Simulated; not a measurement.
# Bi2Te2Se (R-3m): phonon calculation by finite displacements in Python

How does Bi2Te2Se (R-3m) vibrate, and is it dynamically stable? Aim: a phonon calculation by finite displacements, for Bi2Te2Se (R-3m), run from a script.

All numbers are computed with an electronic-structure code, driven from Python. Level of theory: DFT PBEsol+D3(BJ), plane waves, PAW.

## Step 1: Starting point

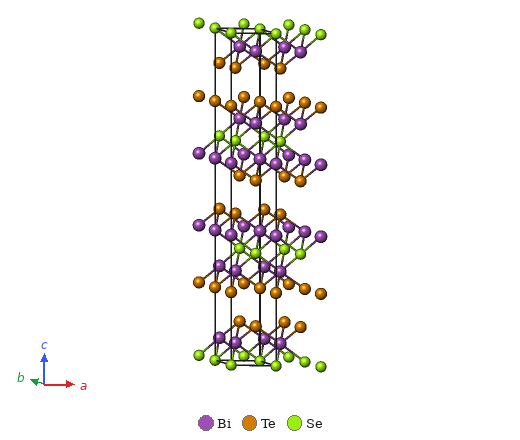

The structure that the script starts from, seen slightly off an axis (bismuth purple, tellurium orange, selenium green). 2×2×1 cells are drawn. The cell is the conventional one. Atoms on cell faces are repeated.

The script holds or builds the structure itself.

## Step 2: The script

bi2te2se.py

```python
"""Lattice dynamics of Bi2Te2Se in a supercell."""

from pathlib import Path

import dft
from ase import Atoms
import numpy as np

FUNCTIONAL = "PBEsol"
VDW = "d3bj"
OCCUPATIONS = "fixed"
KMESH = (6, 6, 6)

atoms = Atoms(
    ["Bi", "Bi", "Te", "Te", "Se"],
    scaled_positions=[
        [0.60827876, 0.60827876, 0.60827876],
        [0.39172124, 0.39172124, 0.39172124],
        [0.21959513, 0.21959513, 0.21959513],
        [0.78040487, 0.78040487, 0.78040487],
        [0.0, 0.0, 0.0],
    ],
    cell=[
        [2.16096876, 1.2476359, 10.58557125],
        [-2.16096876, 1.2476359, 10.58557125],
        [0.0, -2.49527179, 10.58557125],
    ],
    pbc=True,
)
structure = dft.Crystal.from_ase(atoms)

# the cell itself: zone-centre modes alone
base = (
    structure.calculation()
    .functional(FUNCTIONAL, dispersion=VDW)
    .occupations(OCCUPATIONS)
    .kpoints(*KMESH)
    .phonons("fd", supercell=1)
)
out = base.run(threads=1, runs_dir="runs")
folder = Path(out.output_folder) / "results"
ph = out.phonons

print("modes at Gamma (1/cm):", np.round(ph.gamma_omega_inv_cm, 1) + 0.0)
print(f"{ph.n_members} displaced supercells, sum-rule residual {ph.asr_residual_pre_ev_ang2:.1e} eV/A^2")
optical = np.sort(ph.gamma_omega_inv_cm)
print("imaginary modes at Gamma:", int((optical < -10).sum()), "- highest mode", round(float(optical[-1]), 1), "1/cm")
```

## Step 3: Running it

Launch:

```bash
> python bi2te2se.py
```

Output:

```text
DeckWarning: basis.ecutwfc = 420 eV, auto-derived from the records' recommended cutoffs: set by Bi (normal level)
modes at Gamma (1/cm): [  0.    0.    0.   34.6  34.6  52.2  74.3  74.3 106.1 106.1 113.6 113.6
 129.6 138.8 147.3]
5 displaced supercells, sum-rule residual 2.2e-04 eV/A^2
imaginary modes at Gamma: 0 - highest mode 147.3 1/cm
```

(Warnings from the package without file and line.)

It took 4.2 min on 1 thread of Arm Neoverse V1, shared host; peak memory 1 GiB.

## Step 4: Size and end state of the run

The report of the run holds:

| item | value |
| --- | --- |
| SCF cycles in all | 44 |
| k-points solved | 32 |
| plane waves | 3335 |
| bands | 47 |
| valence electrons | 78 |
| free energy (eV) | -43714.58458 |
| Fermi level (eV) | 7.823 |
| lowest empty less highest filled level on the mesh, by band count (eV) | 0.408 |

## Step 5: Phonon frequencies

Frequencies in cm⁻¹ (negative: imaginary):

| q | frequencies |
| --- | --- |
| 0.000 0.000 0.000 | 0 0 0 35 35 52 74 74 106 106 114 114 130 139 147 |

## Step 6: Summary of results

| quantity | value |
| --- | --- |
| free energy | -43714.5846 eV (-8742.9169 eV/atom) |
| gap on the mesh | 0.41 eV |
| largest force | 0.068 eV/Å |
| highest frequency | 147 cm⁻¹ |
| imaginary modes at these points | none |

In words: The long-range field of a polar crystal is left out, so longitudinal optical modes near Γ lie too low. All modes computed here are real. Only Γ is listed, so instabilities elsewhere in the zone are not shown. The highest lies at 147 cm⁻¹ (4.4 THz). On the mesh the gap is 0.41 eV; the true edges may lie between its points. Spin-orbit coupling is left out, which matters for the heavy elements here. Forces reach 0.07 eV/Å, so the atoms aren't at rest. Notes:
- The cell isn't relaxed first, so the values belong to this volume.
- Spin-orbit coupling, which matters for elements this heavy, is left out.
- No non-analytic term is added, so at the zone centre the longitudinal optical modes of a polar crystal aren't split off.
- This cell is a computed structure, which may not be the phase found in nature.
- The structure is taken as given and the supercell is small; imaginary modes can come from an unrelaxed or unstable start.
